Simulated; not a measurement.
# Formation energy of Br_F in YF₃

Br on an F site (Br_F) in YF₃ (Pnma), in a supercell of 64 atoms. The total energies were computed with PBEsol, at geometries from LDA. Formation energies are given with chemical potentials of the pure elements. For F that is the F-rich limit. Other conditions shift all charge states alike, by an amount that depends on the compounds of Br too. Each straight piece belongs to one charge state, whose charge is the slope; dots mark the transition levels.

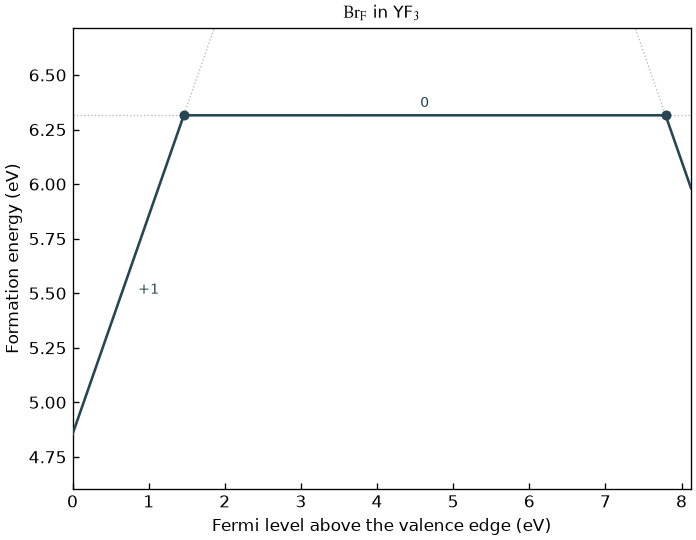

**Which charge state is the lowest with the Fermi level 6.5 eV above the valence edge, and what does the defect cost there?** 0, at 6.32 eV.

**Where is the level ε(0/−1)?** 7.79 eV above the valence edge, which is 0.33 eV below the conduction edge.

**Does it act as a donor or an acceptor when the Fermi level is in the middle of the gap?** Neither: it is neutral there.

Charge states from +1 to −1 were run. The corrections for finite cell size reach 0.46 eV. PBEsol gives a gap of 8.12 eV, probably less than the measured one, and it can misplace deep levels by an eV or more. Br is taken from the pure element. If one of its compounds is more stable under these conditions, the defect costs more, by the same amount in every charge state.

Wall times in the study that this comes from, which may hold more runs than are used here, all on 4 threads of Arm Neoverse V1, shared host:

| run | level | formula | atoms | charge | k-mesh | cutoff | wall time |
| --- | --- | --- | --- | --- | --- | --- | --- |
| SCF and fields at the nuclei, from a saved state | PBEsol, spin-polarised | Y16BrF47 | 64 | -1 | 1×1×1 | 420 eV | 50 s |
| SCF, from a saved state | PBEsol | Y16BrF47 | 64 | 0 | 1×1×1 | 420 eV | 20 s |
| SCF and fields at the nuclei, from a saved state | PBEsol, spin-polarised | Y16BrF47 | 64 | +1 | 1×1×1 | 420 eV | 52 s |
| SCF and bands | PBEsol | YF3 | 32 | 0 | 1×1×2 | 420 eV | 7 min |
| place-levels (post-processing) | PBEsol | Y16BrF47 | 64 | 0 | – | – | 0.23 s |

Each time is that of one step. Some steps read the files of earlier runs, which need not all be listed here.
